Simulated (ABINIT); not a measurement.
# RbBr (Fm-3m): G0W0 in ABINIT against the screening cutoff in the self-energy

How does the gap of RbBr (Fm-3m) converge in the screening cutoff in the self-energy?

Method: PBE and many-body steps on it, plane waves, in ABINIT 10.8.3.

The database entry behind the starting cell differs from later determinations by our own check (about 0.5 % short), so it need not match the best structure at ambient conditions.

## Step 1: Starting point

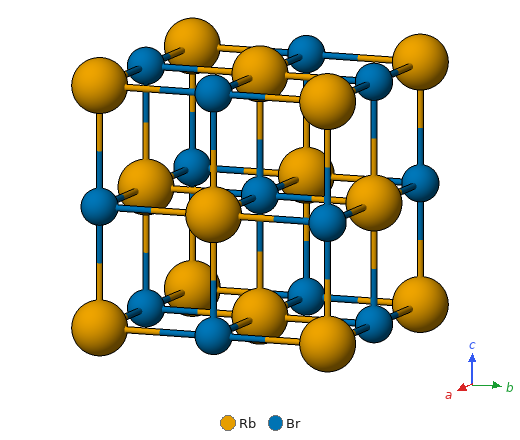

The starting structure, seen slightly off an axis (rubidium orange, bromine blue). This picture shows the conventional cell, with its axes. Some periodic images of atoms are drawn too.

The cell and positions come from the Crystallography Open Database and are kept as given unless a step says otherwise.

## Step 2: Screening, 4×4×4 mesh, 138 bands, screening to 176.9 eV

This step: ABINIT 10.8.3; RPA screening on PBE, plane waves, norm-conserving pseudopotentials.

The RPA dielectric matrix is built and inverted for each q.

run.abi

```
acell 3*1.0 Angstrom
rprim 
  0.000000000000 3.427000000000 3.427000000000
  3.427000000000 0.000000000000 3.427000000000
  3.427000000000 3.427000000000 -0.000000000000
ntypat 2
znucl 37 35
natom 2
typat 1 2
xred 
  0.000000000000 0.000000000000 0.000000000000
  0.500000000000 0.500000000000 0.500000000000
pp_dirpath "pseudos"
pseudos "Rb.upf, Br.upf"
ecut 19
ngkpt 4 4 4
nshiftk 1
shiftk 0 0 0
kptopt 1
chksymbreak 0
istwfk *1
occopt 1
irdwfk 1
optdriver 3
nband 138
ecuteps 6.5
inclvkb 2
awtr 1
symchi 1
indata_prefix "in"
outdata_prefix "out"
tmpdata_prefix "tmp"
```

Started as:

```console
> OMP_NUM_THREADS=1 mpirun -n 4 abinit run.abi > log
```

The program printed:

```text
.Version 10.8.3 of ABINIT. v10.8.2 released Aug 2026.

 Symmetries : space group Fm -3 m (#225); Bravais cF (face-center cubic)
[... echo of the input left out ...]
== DATASET  1 ==================================================================
-   mpi_nproc: 4, omp_nthreads: 1 (-1 if OMP is not activated)

--- !DatasetInfo
iteration_state: {dtset: 1, }
dimensions: {natom: 2, nkpt: 8, mband: 138, nsppol: 1, nspinor: 1, nspden: 1, mpw: 2180, }
cutoff_energies: {ecut:  19.0, pawecutdg:  -1.0, }
electrons: {nelect:   1.60000000E+01, charge:   0.00000000E+00, occopt:   1.00000000E+00, tsmear:   1.00000000E-02, }

 SCREENING: Calculation of the susceptibility and dielectric matrices

 Based on a program developped by R.W. Godby, V. Olevano, G. Onida, and L. Reining.
 Incorporated in ABINIT by V. Olevano, G.-M. Rignanese, and M. Torrent.
.Using double precision arithmetic ; gwpc =  8

[... cell and pseudopotentials left out ...]
--------------------------------------------------------------------------------

 ==== K-mesh for the wavefunctions ====
 Number of points in the irreducible wedge :     8
[... list of points left out ...]
 Together with 48 symmetry operations and time-reversal symmetry
 yields    64 points in the full Brillouin Zone.

 ==== Q-mesh for the screening function ====
 Number of points in the irreducible wedge :     8
[... list of points left out ...]
 Together with 48 symmetry operations and time-reversal symmetry
 yields    64 points in the full Brillouin Zone.

 setmesh: FFT mesh size selected  =    30x   30x   30
          total number of points  =        27000

 vcoul_init : cutoff-mode = AUXILIARY_FUNCTION
 q-points for optical limit:   1
     1)      0.000010    0.000020    0.000030

- screening: taking advantage of time-reversal symmetry
- Maximum band index for partially occupied states nbvw = 8
- Remaining bands to be divided among processors   nbcw = 130
- Number of bands treated by each node ~32

 Number of electrons calculated from density =   16.0000; Expected =   16.0000
 average of density, n =  0.029454
 r_s =    2.0087
 omega_plasma =   16.5551 [eV]

 calculating chi0 at frequencies [eV] :
  1    0.000000E+00    0.000000E+00
  2    0.000000E+00    1.655507E+01

--------------------------------------------------------------------------------
  q-point number  1        q = ( 0.000000, 0.000000, 0.000000) [r.l.u.]
--------------------------------------------------------------------------------
[... chi0 elements left out ...]
 For q-point:  0.000010 0.000020 0.000030
  dielectric constant =   2.3653
  dielectric constant without local fields =   2.8433

  Average fulfillment of the sum rule on Im[epsilon] for q-point    1 :     86.59  [%]
[... wings left out ...]
  q-point number  2        q = ( 0.250000, 0.000000, 0.000000) [r.l.u.]
--------------------------------------------------------------------------------
[... chi0 elements left out ...]
  Average fulfillment of the sum rule on Im[epsilon] for q-point    2 :     93.96  [%]

 [... 6 further q-points ...]
```

Run time: 94 s. Hardware: 4 MPI ranks of Arm Neoverse N1, shared host; peak memory 0.92 GiB.

Numbers from this step:

```yaml
eps_infinity_with_local_fields_on_this_mesh_along_the_program_s_q_direction: 2.365
the_same_without_local_fields: 2.843
plasma_frequency: 16.56 eV
plane_waves_in_the_screening_matrix: 411
```

Local fields lower ε∞ by 17 %.

## Step 3: 0.7 Ha

This step: G0W0 on PBE, plane waves, norm-conserving pseudopotentials.

run.abi: that of step 2 with these lines changed.

```diff
@@ -23,8 +23,15 @@
 irdwfk 1
-optdriver 3
+optdriver 4
 nband 138
-ecuteps 6.5
-inclvkb 2
-awtr 1
-symchi 1
+gwcalctyp 0
+ecutsigx 19
+symsigma 1
+nkptgw 1
+kptgw 
+  0.0000000000 0.0000000000 0.0000000000
+bdgw 
+  6 12
+ecuteps 0.7
+irdscr 1
+ppmodel 1
 indata_prefix "in"
```

The program printed:

```text
.Version 10.8.3 of ABINIT. v10.8.2 released Aug 2026.

 Symmetries : space group Fm -3 m (#225); Bravais cF (face-center cubic)
[... echo of the input left out ...]
== DATASET  1 ==================================================================
-   mpi_nproc: 4, omp_nthreads: 1 (-1 if OMP is not activated)

--- !DatasetInfo
iteration_state: {dtset: 1, }
dimensions: {natom: 2, nkpt: 8, mband: 138, nsppol: 1, nspinor: 1, nspden: 1, mpw: 2180, }
cutoff_energies: {ecut:  19.0, pawecutdg:  -1.0, }
electrons: {nelect:   1.60000000E+01, charge:   0.00000000E+00, occopt:   1.00000000E+00, tsmear:   1.00000000E-02, }

 SIGMA: Calculation of the GW corrections

 Based on a program developped by R.W. Godby, V. Olevano, G. Onida, and L. Reining.
 Incorporated in ABINIT by V. Olevano, G.-M. Rignanese, and M. Torrent.
.Using double precision arithmetic ; gwpc =  8

[... cell and pseudopotentials left out ...]
--------------------------------------------------------------------------------

 ==== K-mesh for the wavefunctions ====
 Number of points in the irreducible wedge :     8
[... list of points left out ...]
 Together with 48 symmetry operations and time-reversal symmetry
 yields    64 points in the full Brillouin Zone.

 ==== Q-mesh for screening function ====
 Number of points in the irreducible wedge :     8
[... list of points left out ...]
 Together with 48 symmetry operations and time-reversal symmetry
 yields    64 points in the full Brillouin Zone.

 vcoul_init : cutoff-mode = AUXILIARY_FUNCTION
 q-points for optical limit:   1
     1)      0.000010    0.000020    0.000030
 setmesh: FFT mesh size selected  =    36x   36x   36
          total number of points  =        46656

 Number of electrons calculated from density =   16.0000; Expected =   16.0000
 average of density, n =  0.029454
 r_s =    2.0087
 omega_plasma =   16.5551 [eV]

 === KS Band Gaps ===
  >>>> For spin  1
   Minimum direct gap =   4.3636 [eV], located at k-point      :   0.0000  0.0000  0.0000
   Fundamental gap    =   4.3636 [eV], Top of valence bands at :   0.0000  0.0000  0.0000
                                       Bottom of conduction at :   0.0000  0.0000  0.0000
 SIGMA fundamental parameters:
 PLASMON POLE MODEL  1
 number of plane-waves for SigmaX                 2109
 number of plane-waves for SigmaC and W             15
 number of plane-waves for wavefunctions          2109
 number of bands                                   138
 number of independent spin polarizations            1
 number of spinorial components                      1
 number of k-points in IBZ                           8
 number of q-points in IBZ                           8
 number of symmetry operations                      48
 number of k-points in BZ                           64
 number of q-points in BZ                           64
 number of frequencies for dSigma/dE                 9
 frequency step for dSigma/dE [eV]                0.25
 number of omega for Sigma on real axis              0
 max omega for Sigma on real axis  [eV]           0.00
 zcut for avoiding poles [eV]                     0.10

 EPSILON^-1 parameters (SCR file):
 dimension of the eps^-1 matrix on file            411
 dimension of the eps^-1 matrix used                15
 number of plane-waves for wavefunctions          2109
 number of bands                                   138
 number of q-points in IBZ                           8
 number of frequencies                               2
 number of real frequencies                          1
 number of imag frequencies                          1

 matrix elements of self-energy operator (all in [eV])

 Perturbative Calculation

--- !SelfEnergy_ee
iteration_state: {dtset: 1, }
kpoint     : [   0.000,    0.000,    0.000, ]
spin       : 1
KS_gap     :    4.364
QP_gap     :    6.558
Delta_QP_KS:    2.194
data: !SigmaeeData |
     Band     E0 <VxcDFT>   SigX SigC(E0)      Z dSigC/dE  Sig(E)    E-E0       E
        6  -1.042 -12.668 -16.491   2.031   0.849  -0.178 -14.189  -1.520  -2.562
        7  -1.042 -12.668 -16.491   2.031   0.849  -0.178 -14.189  -1.520  -2.562
        8  -1.042 -12.668 -16.491   2.031   0.849  -0.178 -14.189  -1.520  -2.562
        9   3.322  -6.375  -2.894  -2.709   0.873  -0.145  -5.701   0.674   3.996
       10   6.243  -7.381  -3.248  -2.727   0.870  -0.149  -6.157   1.223   7.467
       11   6.243  -7.381  -3.248  -2.727   0.870  -0.149  -6.157   1.223   7.467
       12   6.243  -7.381  -3.248  -2.727   0.870  -0.149  -6.157   1.223   7.467

== END DATASET(S) ==============================================================
================================================================================

 -outvars: echo values of variables after computation  --------
           etotal      0.0000000000E+00
            nband         138
             nkpt           8
          spgroup         225
 [... the other variables as echoed above ...]

 Calculation completed.
```

Elapsed: 4.3 s, on 4 MPI ranks; peak memory 0.3 GiB.

Numbers from this step:

- G0W0 gap on the points computed: 6.558 eV
- starting gap on the mesh: 4.364 eV
- k of the valence top: 0, 0, 0
- k of the conduction bottom: 0, 0, 0
- Z at the valence top: 0.849
- Z at the conduction bottom: 0.873
- least direct G0W0 gap on the computed points: 6.558 eV

## Step 4: 1.3 Ha

run.abi: that of step 3 with these lines changed.

```diff
@@ -33,3 +33,3 @@
   6 12
-ecuteps 0.7
+ecuteps 1.3
 irdscr 1
```

The program printed:

```text
.Version 10.8.3 of ABINIT. v10.8.2 released Aug 2026.

 Symmetries : space group Fm -3 m (#225); Bravais cF (face-center cubic)
[... echo of the input left out ...]
== DATASET  1 ==================================================================
-   mpi_nproc: 4, omp_nthreads: 1 (-1 if OMP is not activated)

--- !DatasetInfo
iteration_state: {dtset: 1, }
dimensions: {natom: 2, nkpt: 8, mband: 138, nsppol: 1, nspinor: 1, nspden: 1, mpw: 2180, }
cutoff_energies: {ecut:  19.0, pawecutdg:  -1.0, }
electrons: {nelect:   1.60000000E+01, charge:   0.00000000E+00, occopt:   1.00000000E+00, tsmear:   1.00000000E-02, }

 SIGMA: Calculation of the GW corrections

 Based on a program developped by R.W. Godby, V. Olevano, G. Onida, and L. Reining.
 Incorporated in ABINIT by V. Olevano, G.-M. Rignanese, and M. Torrent.
.Using double precision arithmetic ; gwpc =  8

[... cell and pseudopotentials left out ...]
--------------------------------------------------------------------------------

 ==== K-mesh for the wavefunctions ====
 Number of points in the irreducible wedge :     8
[... list of points left out ...]
 Together with 48 symmetry operations and time-reversal symmetry
 yields    64 points in the full Brillouin Zone.

 ==== Q-mesh for screening function ====
 Number of points in the irreducible wedge :     8
[... list of points left out ...]
 Together with 48 symmetry operations and time-reversal symmetry
 yields    64 points in the full Brillouin Zone.

 vcoul_init : cutoff-mode = AUXILIARY_FUNCTION
 q-points for optical limit:   1
     1)      0.000010    0.000020    0.000030
 setmesh: FFT mesh size selected  =    36x   36x   36
          total number of points  =        46656

 Number of electrons calculated from density =   16.0000; Expected =   16.0000
[...]
number of q-points in BZ                           64
 number of frequencies for dSigma/dE                 9
 frequency step for dSigma/dE [eV]                0.25
 number of omega for Sigma on real axis              0
 max omega for Sigma on real axis  [eV]           0.00
 zcut for avoiding poles [eV]                     0.10

 EPSILON^-1 parameters (SCR file):
 dimension of the eps^-1 matrix on file            411
 dimension of the eps^-1 matrix used                51
 number of plane-waves for wavefunctions          2109
 number of bands                                   138
 number of q-points in IBZ                           8
 number of frequencies                               2
 number of real frequencies                          1
 number of imag frequencies                          1

 matrix elements of self-energy operator (all in [eV])

 Perturbative Calculation

--- !SelfEnergy_ee
iteration_state: {dtset: 1, }
kpoint     : [   0.000,    0.000,    0.000, ]
spin       : 1
KS_gap     :    4.364
QP_gap     :    6.476
Delta_QP_KS:    2.113
data: !SigmaeeData |
     Band     E0 <VxcDFT>   SigX SigC(E0)      Z dSigC/dE  Sig(E)    E-E0       E
        6  -1.042 -12.668 -16.491   1.947   0.826  -0.210 -14.218  -1.550  -2.592
        7  -1.042 -12.668 -16.491   1.947   0.826  -0.210 -14.218  -1.550  -2.592
        8  -1.042 -12.668 -16.491   1.947   0.826  -0.210 -14.218  -1.550  -2.592
        9   3.322  -6.375  -2.894  -2.834   0.870  -0.150  -5.812   0.563   3.885
       10   6.243  -7.381  -3.248  -2.860   0.865  -0.156  -6.280   1.101   7.344
       11   6.243  -7.381  -3.248  -2.860   0.865  -0.156  -6.280   1.101   7.344
       12   6.243  -7.381  -3.248  -2.860   0.865  -0.156  -6.280   1.101   7.344

== END DATASET(S) ==============================================================
================================================================================

 -outvars: echo values of variables after computation  --------
           etotal      0.0000000000E+00
            nband         138
             nkpt           8
          spgroup         225
 [... the other variables as echoed above ...]

 Calculation completed.
```

Wall time 4.7 s (4 MPI ranks); peak memory 0.3 GiB.

This step gave:

- G0W0 gap on the points computed: 6.477 eV
- starting gap on the mesh: 4.364 eV
- k of the valence top: 0, 0, 0
- k of the conduction bottom: 0, 0, 0
- Z at the valence top: 0.826
- Z at the conduction bottom: 0.87
- least direct G0W0 gap on the computed points: 6.477 eV

## Step 5: 2.3 Ha

The self-energy is evaluated for the states that the input lists, and the levels follow from it, in one-shot runs by the linearised quasiparticle equation.

run.abi: that of step 4 with these lines changed.

```diff
@@ -33,3 +33,3 @@
   6 12
-ecuteps 1.3
+ecuteps 2.3
 irdscr 1
```

The program printed:

```text
.Version 10.8.3 of ABINIT. v10.8.2 released Aug 2026.

 Symmetries : space group Fm -3 m (#225); Bravais cF (face-center cubic)
[... echo of the input left out ...]
== DATASET  1 ==================================================================
-   mpi_nproc: 4, omp_nthreads: 1 (-1 if OMP is not activated)

--- !DatasetInfo
iteration_state: {dtset: 1, }
dimensions: {natom: 2, nkpt: 8, mband: 138, nsppol: 1, nspinor: 1, nspden: 1, mpw: 2180, }
cutoff_energies: {ecut:  19.0, pawecutdg:  -1.0, }
[...]
10   6.243  -7.381  -3.248  -2.883   0.864  -0.157  -6.301   1.080   7.323
       11   6.243  -7.381  -3.248  -2.883   0.864  -0.157  -6.301   1.080   7.323
       12   6.243  -7.381  -3.248  -2.883   0.864  -0.157  -6.301   1.080   7.323

== END DATASET(S) ==============================================================
================================================================================

 -outvars: echo values of variables after computation  --------
           etotal      0.0000000000E+00
            nband         138
             nkpt           8
          spgroup         225
 [... the other variables as echoed above ...]

 Calculation completed.
```

It took 5.5 s on 4 MPI ranks; peak memory 0.32 GiB.

Numbers from this step:

| Item | Value |
| --- | --- |
| G0W0 gap on the points computed | 6.564 eV |
| starting gap on the mesh | 4.364 eV |
| k of the valence top | 0, 0, 0 |
| k of the conduction bottom | 0, 0, 0 |
| least direct G0W0 gap on the computed points | 6.564 eV |

The gap on the mesh goes from 4.36 eV to 6.56 eV, a correction of +2.20 eV.

[end of part 1 of 2]

[Paths, hosts, dates, memory and timing lines, banners, echoed tables and standing remarks are left out of the program output.]

[Logs are printed without paths, hosts, clocks, repeated set-up lines and the standing remarks that a program may print on its own settings, such as how far it seeks lower states.]

[Runs of the session that timed out or met a known fault of the program may be left out.]

[Hosts, paths, dates, database ids (printed as entryN), source tags and the programs' standing remarks are cut or masked in the printed files.]

[G0W0 gaps are taken among the corrected bands and points alone; a level outside them can change the order at an edge.]

[Where the unnamed code stands beside ABINIT at settings called matched, ABINIT's density can come from a denser mesh and the files from another edition; pairs whose starting gaps differed by over 0.03 eV were left out, so agreement reads better than it is.]
